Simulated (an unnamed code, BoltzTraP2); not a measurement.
## Band extrema and thermoelectric coefficients of ZnCdS2

Wanted: the gap, valleys, effective masses and constant-relaxation-time transport of ZnCdS2.

Program: the unnamed code. Level of theory: DFT PBEsol, scalar-relativistic, plane waves, PAW. Results are calculated unless marked as measured.

**1. Set-up**

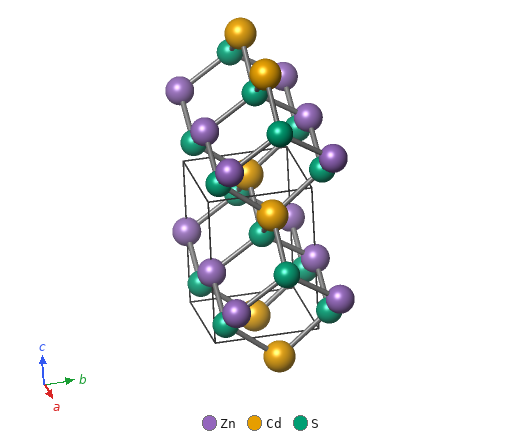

The starting structure, seen from a free direction (zinc purple, cadmium orange, sulfur teal). 2×1×2 cells are drawn. Some periodic images of atoms are drawn too.

**2. A first look on a coarse mesh**

A coarse mesh with broad smearing shows cheaply whether there is a gap and how far the cell is from rest. The later settings follow from it.

Input file input.yaml:

```yaml
crystal:
  lattice:
    - [3.954354, 0.0, 0.0]
    - [0.0, 3.954354, 0.0]
    - [0.0, 0.0, 5.719117]
  atoms:
    - { symbol: Zn, position: [0.0, 0.0, 0.5] }
    - { symbol: Cd, position: [0.5, 0.5, 0.0] }
    - { symbol: S, position: [0.5, 0.0, 0.276421] }
    - { symbol: S, position: [0.0, 0.5, 0.723579] }
kpoints:
  mp_grid: { grid: [4, 4, 4] }
hamiltonian:
  xc: pbesol
scf:
  occupations: { method: gaussian, width: 0.1 }
output:
  forces: true
  stress: true
  eigenvalues: true
```

The run is started by

```console
$ dft run input.yaml --threads 2 --pin off --max-ram 5120MiB --backend cpu --events-out ev --progress --plain --runs-dir out
```

Numbers of over 12 decimals in the logs are rounded to 6 here.

The program printed:

```text
Engine: dft, aarch64-unknown-linux-gnu
Pseudopotentials: kind: paw
Pseudopotential: Zn, paw, valence charge 12, recommended cutoff 420 eV (normal), Zn.paw
Pseudopotential: Cd, paw, valence charge 20, recommended cutoff 420 eV (normal), Cd.paw
Pseudopotential: S, paw, valence charge 6, recommended cutoff 420 eV (normal), S.paw
Functional definition: PBEsol
  exchange = pbesol_x
  correlation = pbesol_c
Crystal: 4 atoms, lattice volume = 89.429 Å³
Basis set: ecut = 420 eV, 1779 PW (Γ), exchange–correlation on 54×54×80 points (8 copies of the dense FFT grid, shifted against one another)
Bands: 27, of which v1, the nominal top of the filled ones, is band 22 counted from 1 (21 counted from 0)
Symmetry: 8 space group operations
Space group: P-4m2 (ITA 115), of the structure as read, at distance tolerance 4.5e-5 Å
k-points: 18 of 64 (time reversal used)
Non-local potential: Zn, projectors of the file, l = 0: 2, l = 1: 2, l = 2: 3, l = 3: 1
Non-local potential: Cd, projectors of the file, l = 0: 3, l = 1: 2, l = 2: 2, l = 3: 1
Non-local potential: S, projectors of the file, l = 0: 2, l = 1: 2, l = 2: 2
PAW form: soft (Blöchl's): semilocal exchange-correlation on the pseudo side does not see the compensation charge
PAW frozen core: Zn, regenerated for the run's functional, and the local potential with it (the file was generated under x = pbe(κ = 0.804, μ = 0.219515), c = pbe(β = 0.066725))
PAW frozen core: Cd, regenerated for the run's functional, and the local potential with it (the file was generated under x = pbe(κ = 0.804, μ = 0.219515), c = pbe(β = 0.066725))
PAW frozen core: S, regenerated for the run's functional, and the local potential with it (the file was generated under x = pbe(κ = 0.804, μ = 0.219515), c = pbe(β = 0.066725))
PAW one-centre angular grid: Zn, 590 points (default); XC on 64 Gauss nodes
PAW one-centre angular grid: Cd, 590 points (default); XC on 64 Gauss nodes
PAW one-centre angular grid: S, 110 points (default); XC on 64 Gauss nodes
Initial density: superposition of atomic densities (neutral atoms: chi_scale 0, normalization atom), corrected by the library's trained network
Initial wavefunctions: pseudopotential atomic-orbital guess
Functional: x = pbesol(κ = 0.804, μ = 0.123457), c = pbesol(β = 0.046)
SCF iter   1: F=—  HF=-13237.566689 eV  |F-HF|=—  |Δ(HF+E_count)|=         —  Δρ=5.04e-3  dr2=2.87e-2  ethr=1.77e-3  ⟨swp⟩=5.3  Hψ=1949  notcnv=0
preconditioner: auto → Resta (q_TF=auto, 2.424 Å⁻¹)  ε∞=5.6  [insulator: Δε(μ)=1.231 eV  Ē_g=11.012 eV  σ=0.100 eV  W_gap=1.00  n_scr=20 (ndim 8)  ℏωp=23.6 eV  f_vac=0.079  D(μ)=0.00/eV (n_scr^D=0)  ε∞_Penn≈5.6]
SCF iter   2: F=—  HF=-13237.559790 eV  |F-HF|=—  |Δ(HF+E_count)|=   6.90e-3  Δρ=1.91e-3  dr2=5.36e-3  ethr=6.52e-5  ⟨swp⟩=2.3  Hψ=959  notcnv=0
SCF iter   3: F=—  HF=-13237.558673 eV  |F-HF|=—  |Δ(HF+E_count)|=   1.12e-3  Δρ=1.04e-3  dr2=7.26e-4  ethr=1.22e-5  ⟨swp⟩=2.0  Hψ=762  notcnv=0
automatic band count: iteration 3 solves 26 bands in place of 27: the levels show a gap, and the empty bands left out lie too high to hold charge; the band table lists the bands solved (type scf.n_extra_bands for more)
SCF iter   4: F=—  HF=-13237.558425 eV  |F-HF|=—  |Δ(HF+E_count)|=   2.48e-4  Δρ=3.60e-4  dr2=1.21e-4  ethr=1.65e-6  ⟨swp⟩=2.0  Hψ=652  notcnv=0
SCF iter   5: F=—  HF=-13237.558476 eV  |F-HF|=—  |Δ(HF+E_count)|=   5.04e-5  Δρ=1.29e-4  dr2=2.13e-5  ethr=2.76e-7  ⟨swp⟩=2.1  Hψ=658  notcnv=0
SCF iter   6: F=—  HF=-13237.558544 eV  |F-HF|=—  |Δ(HF+E_count)|=   6.87e-5  Δρ=4.44e-5  dr2=1.48e-6  ethr=4.85e-8  ⟨swp⟩=2.3  Hψ=796  notcnv=0
SCF iter   7: F=-13237.558547 eV  HF=-13237.558547 eV  |F-HF|=1.54e-7  |Δ(HF+E_count)|=   2.88e-6  Δρ=9.36e-6  dr2=8.66e-8  ethr=2.27e-10  ⟨swp⟩=3.6  Hψ=2045  notcnv=0
SCF 1 converged in 7 iterations: F = -13237.558547 eV  dr2 = 8.66e-8
  greatest PAW one-centre occupation: 1.000 electrons in one spin orbital (limit 2), on the Cd atom at site 1 (counted from 0), in its partial waves of l = 0
SCF converged after 7 iterations
Free energy (F): -13237.558547 eV
Harris-Foulkes:  -13237.558547 eV  (|F-HF|=1.54e-7)
Internal energy: -13237.558547 eV  (E = F + TS)
E sigma→0 (E₀):  -13237.558547 eV
Fermi energy:    6.956123 eV
--- Per-component energies (eV) ---
  E_band       = -509.469029
  E_kinetic    = 848.734270
  E_local      = -6103.459512  (includes V_loc(G=0)·N_el)
  E_nonlocal   = 709.808504
  E_hartree    = 2714.864086
  E_xc         = -502.584068
  E_vxc        = -447.275965  (∫ρ·V_xc dr)
  E_paw        = -6973.944254  (= ΣΔE_a)
  E_vpaw       = -947.007733  (= ΣTr[D̂ρ^β])
  E_aug_tail   = -0.000341  (compensation charges beyond the density's cutoff)
  E_ewald      = -3932.240446
  E_core_change = 1.263213  (= ΣΔE_core)
  E_smearing   = -0.000000  (= −TS)
  E_closure    = -0.000000  (closes the sum)
  Σ components = -13237.558547   (vs F -13237.558547, Δ=0.00e0)
--- Forces (eV/Å), atoms counted from 1 ---
  atom   1  Zn    -0.00000000     0.00000000     0.00000000
  atom   2  Cd     0.00000000     0.00000000     0.00000000
  atom   3  S      0.00000000     0.00000000    -0.07683975
  atom   4  S      0.00000000     0.00000000     0.07683975
  max |Σ_I F_I| component: 1.39e-17 eV/Å
--- Stress (GPa, compression-positive) ---
       -1.435343       0.000000      -0.000000
        0.000000      -1.435343       0.000000
       -0.000000       0.000000      -1.914089
  P = ⅓ Tr σ = -1.5949 GPa (-15.949 kbar)
--- Band table (eV; the first three rows and the last of 18) ---
  k-point 0: bands = [... 18 lower, 4.2154, 6.1165, 6.3090, 6.3090, 7.5980, 9.7517, 10.3965, 12.6671]
  k-point 1: bands = [... 18 lower, 4.4504, 5.0902, 5.9675, 5.9675, 8.7477, 9.9585, 10.4906, 12.0193]
  k-point 2: bands = [... 18 lower, 4.8623, 4.8623, 5.4584, 5.4584, 10.0318, 10.0747, 10.8692, 10.8858]
  k-point 17: bands = [... 18 lower, 3.7051, 3.7836, 3.7836, 3.8999, 11.6052, 11.6514, 11.6514, 12.0738]
```

Run time: 2.1 s. Hardware: 2 threads of Arm Neoverse V2, shared host; peak memory 0.33 GiB.

A gap read on the k-mesh alone can miss the band edges.

Numbers from this step:

```yaml
free_energy: -13237.5585 eV
pressure: -1.595 GPa
energy_per_atom: -3309.3896 eV
volume_per_atom: 22.36 Å³
vbm_k: 0, 0, 0
cbm_k: 0, 0, 0
gap_on_the_ground_state_mesh: 1.289 eV
direct_gap_on_the_ground_state_mesh: 1.289 eV
```

Force by atom:

| atom | x (eV/Å) | y (eV/Å) | z (eV/Å) | size |
| --- | --- | --- | --- | --- |
| Zn1 | 0.0000 | 0.0000 | 0.0000 | 0.0000 |
| Cd2 | 0.0000 | 0.0000 | 0.0000 | 0.0000 |
| S3 | 0.0000 | 0.0000 | -0.0768 | 0.0768 |
| S4 | 0.0000 | 0.0000 | 0.0768 | 0.0768 |

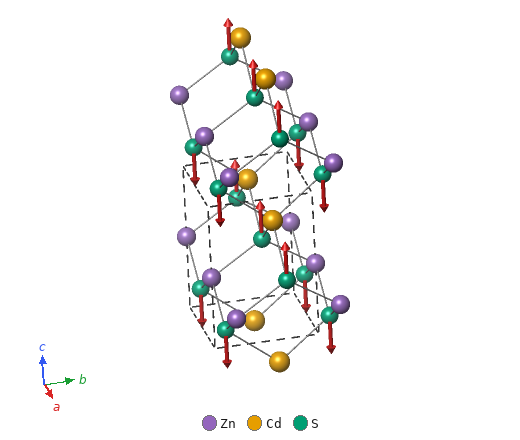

Force as arrows, the longest 0.0768 eV/Å. 2×1×2 cells are drawn. Some periodic images of atoms are drawn too.

The cell starts stretched (-1.6 GPa), and the mesh shows a gap of 1.29 eV.

**3. Relaxing the structure**

Gaps and masses hang on the geometry, which is therefore relaxed at this level first.

input.yaml, the sections that differ from step 2:

```yaml
kpoints:
  mp_grid: { grid: [8, 8, 6] }
scf:
  occupations: { method: gaussian, width: 0.02 }
relax:
  adjacent_minimum: "off"
  f_tol: 0.005
  max_steps: 80
  cell: { stress_tol: 0.05 }
# crystal, hamiltonian, output: as in step 2
```

The program printed:

```text
[...]
Crystal: 4 atoms, lattice volume = 89.429 Å³
Basis set: ecut = 420 eV, 1779 PW (Γ), exchange–correlation on 54×54×80 points (8 copies of the dense FFT grid, shifted against one another)
Bands: 27, of which v1, the nominal top of the filled ones, is band 22 counted from 1 (21 counted from 0)
Symmetry: 8 space group operations
[...]
k-points: 60 of 384 (time reversal used)
[...]
SCF iter   1: F=—  HF=-13237.597467 eV  |F-HF|=—  |Δ(HF+E_count)|=         —  Δρ=5.37e-3  dr2=3.36e-2  ethr=1.77e-3  ⟨swp⟩=6.2  Hψ=7126  notcnv=0
[...]
SCF iter   8: F=-13237.587798 eV  HF=-13237.587798 eV  |F-HF|=8.53e-9  |Δ(HF+E_count)|=   2.07e-7  Δρ=2.97e-6  dr2=6.59e-9  ethr=2.27e-10  ⟨swp⟩=8.1  Hψ=7085  notcnv=0
SCF 1 converged in 8 iterations: F = -13237.587798 eV  dr2 = 6.59e-9
[...]
relax step   1: F+E_penalty+E_count = -13237.58779757 eV  Δ(F+E_penalty+E_count) = +0.000e0 eV  max|allowed force component| = 8.132e-2 eV/Å  Δτ_max = 0.0000 Å  P = -1.664 GPa  Ω = 89.429 Å³  (8 SCF iters, dr2 threshold 1.00e-7 eV, accepted)
Crystal: 4 atoms, lattice volume = 87.521 Å³
Basis set: ecut = 420 eV, 1723 PW (Γ), exchange–correlation on 54×54×80 points (8 copies of the dense FFT grid, shifted against one another)
[...]
iter 1 solved again at ethr=1.44e-6 eV; its pass at ethr=3.10e-3 eV (dr2=6.33e-4 eV) is discarded
[...]
SCF iter   6: F=-13237.599988 eV  HF=-13237.599988 eV  |F-HF|=8.39e-8  |Δ(HF+E_count)|=   1.13e-6  Δρ=1.03e-5  dr2=7.80e-8  ethr=9.09e-10  ⟨swp⟩=5.0  Hψ=6966  notcnv=0
SCF 2 converged in 6 iterations: F = -13237.599988 eV  dr2 = 7.80e-8
relax step   2: F+E_penalty+E_count = -13237.59998805 eV  Δ(F+E_penalty+E_count) = -1.219e-2 eV  max|allowed force component| = 7.188e-2 eV/Å  Δτ_max = 0.0129 Å  P = -0.219 GPa  Ω = 87.521 Å³  energy of the carried Pulay correction = +4.638e-4 eV  (6 SCF iters, dr2 threshold 4.00e-7 eV, accepted)
Crystal: 4 atoms, lattice volume = 87.216 Å³
[...]
SCF iter   5: F=-13237.600773 eV  HF=-13237.600773 eV  |F-HF|=2.19e-8  |Δ(HF+E_count)|=   2.20e-7  Δρ=6.57e-6  dr2=4.20e-8  ethr=7.34e-10  ⟨swp⟩=4.3  Hψ=5839  notcnv=0
SCF 3 converged in 5 iterations: F = -13237.600773 eV  dr2 = 4.20e-8
relax step   3: F+E_penalty+E_count = -13237.60077270 eV  Δ(F+E_penalty+E_count) = -7.846e-4 eV  max|allowed force component| = 1.785e-3 eV/Å  Δτ_max = 0.0068 Å  P = +0.004 GPa  Ω = 87.216 Å³  energy of the carried Pulay correction = +5.389e-4 eV  (5 SCF iters, dr2 threshold 3.23e-7 eV, accepted)
[...]
SCF iter   7: F=-13237.600240 eV  HF=-13237.600240 eV  |F-HF|=3.64e-12  |Δ(HF+E_count)|=  1.24e-10  Δρ=6.80e-8  dr2=5.63e-12  ethr=1.00e-12  ⟨swp⟩=4.0  Hψ=5578  notcnv=0
SCF 4 converged in 7 iterations: F = -13237.600240 eV  dr2 = 5.63e-12
relax step   4: F+E_penalty+E_count = -13237.60024010 eV  Δ(F+E_penalty+E_count) = +5.326e-4 eV  max|allowed force component| = 1.692e-3 eV/Å  Δτ_max = 0.0000 Å  P = +0.004 GPa  Ω = 87.216 Å³  stress off target by 9.83e-3 GPa  SCF on the basis re-selected at this cell (its energy is not comparable with the rows above)  (7 SCF iters)
basis re-selected at this cell: Δ(F+E_penalty+E_count) = +5.326e-4 eV, ΔP = +0.000 GPa vs the last step (what re-selecting the basis moved, of the pressure what is left beyond the Pulay correction that the steps carried, after the strain that the cell walked since its last selection, with what the two solves' SCF thresholds leave and, on support functions, any second-order correction that the steps lacked; it is no m [...]
SCF converged after 7 iterations
Free energy (F): -13237.600240 eV
[...]
Internal energy: -13237.600240 eV  (E = F + TS)
E sigma→0 (E₀):  -13237.600240 eV
Fermi energy:    7.326908 eV
[...]
--- Forces (eV/Å), atoms counted from 1 ---
  atom   1  Zn     0.00000000    -0.00000000    -0.00000000
  atom   2  Cd     0.00000000     0.00000000     0.00000000
  atom   3  S     -0.00000000     0.00000000     0.00169245
  atom   4  S     -0.00000000     0.00000000    -0.00169245
  max |Σ_I F_I| component: 5.03e-17 eV/Å
--- Stress (GPa, compression-positive) ---
        0.009834       0.000000       0.000000
        0.000000       0.009834       0.000000
        0.000000       0.000000      -0.008617
  P = ⅓ Tr σ = 0.0037 GPa (0.037 kbar)
--- Band table (eV; the first three rows and the last of 60) ---
  k-point 0: bands = [... 18 lower, 4.4525, 6.4604, 6.6386, 6.6386, 8.0150, 10.0355, 10.7292, 12.9905, ... 1 higher]
  k-point 1: bands = [... 18 lower, 4.5666, 5.8876, 6.4665, 6.4665, 8.6502, 10.1302, 10.7895, 12.6675, ... 1 higher]
  k-point 2: bands = [... 18 lower, 4.8720, 4.9602, 6.0535, 6.0535, 9.6934, 10.3971, 10.8821, 11.9785, ... 1 higher]
  k-point 59: bands = [... 18 lower, 3.9444, 4.0028, 4.0028, 4.1492, 12.0003, 12.0003, 12.1046, 12.4850, ... 1 higher]
--- Relaxed structure (3 steps of the walk, 3 accepted, 1 SCFs on fresh bases) ---
  F+E_penalty+E_count = -13237.60024010 eV   max|allowed force component| = 1.692e-3 eV/Å   (the final SCF, on the basis selected at the relaxed cell)
  cell:  # Å, volume = 87.2159 Å³
    - [3.927009, 0.0, 0]
    - [0.0, 3.927009, 0.0]
    - [0, 0.0, 5.655510]
  atoms:
    - { symbol: Zn, position: [0, 0.0, 0.5] }
    - { symbol: Cd, position: [0.5, 0.5, 0] }
    - { symbol: S, position: [0.5, 0.0, 0.275352] }
    - { symbol: S, position: [0, 0.5, 0.724648] }
```

Wall time 31 s (2 threads); peak memory 0.42 GiB; 62 s of CPU time.

Relaxation path:

```csv
step,energy less that of the first step (eV),largest force component (eV/Å),pressure (GPa),volume (Å³)
1,0.0000,0.0813,-1.66,89.43
2,-0.0122,0.0719,-0.22,87.52
3,-0.0130,0.0018,0.00,87.22
4*,-0.0124,0.0017,0.00,87.22
```

Relaxation steps marked * repeat the geometry before them on a plane-wave basis chosen anew for their cell, so energy and pressure can jump there.

Forces are held to the 8 operations that the run works with; a distortion that breaks them can't arise in this run.

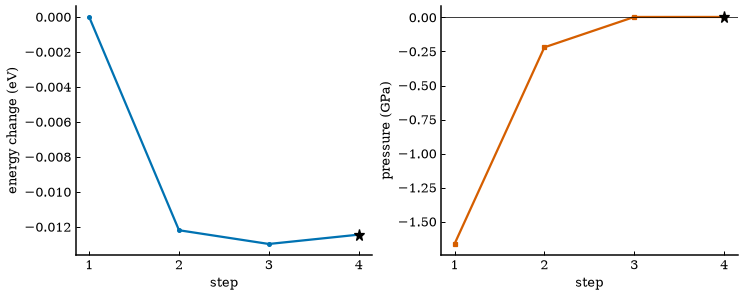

Energy and pressure along the relaxation. Stars mark steps on a basis chosen anew.

```
conventional cell, symmetrised  before  after  change
                         a (Å)   3.954  3.927  -0.7 %
                         b (Å)   3.954  3.927  -0.7 %
                         c (Å)   5.719  5.656  -1.1 %
              volume (Å³/atom)   22.36  21.80  -2.5 %
```

Final coordinates:

```cif
data_structure
_symmetry_space_group_name_H-M 'P 1'
_symmetry_Int_Tables_number 1
_cell_length_a 3.9270
_cell_length_b 3.9270
_cell_length_c 5.6555
_cell_angle_alpha 90.000
_cell_angle_beta 90.000
_cell_angle_gamma 90.000
_cell_volume 87.22
loop_
_atom_site_label
_atom_site_type_symbol
_atom_site_fract_x
_atom_site_fract_y
_atom_site_fract_z
_atom_site_occupancy
Zn1 Zn 0.00000 0.00000 0.50000 1
Cd2 Cd 0.50000 0.50000 0.00000 1
S3 S 0.50000 0.00000 0.27535 1
S4 S 0.00000 0.50000 0.72465 1
```

This step gave:

| Quantity | Value |
| --- | --- |
| free energy | -13237.6002 eV |
| pressure | 0.003684 GPa |
| energy per atom | -3309.4001 eV |
| volume per atom | 21.80 Å³ |
| gap on the ground-state mesh | 1.376 eV |
| direct gap on the ground-state mesh | 1.376 eV |

The relaxation ends with a largest force component of 0.0017 eV/Å and a pressure of 0.00 GPa.

(Continued in part 2 of 4.)

[Launcher and loader lines and one remark on files are left out of these logs.]

[Logs are printed without paths, hosts, clocks, repeated set-up lines and the standing remarks that a program may print on its own settings, such as how far it seeks lower states.]

[Hosts, paths, dates, database ids (printed as entryN), source tags and the programs' standing remarks are cut or masked in the printed files.]
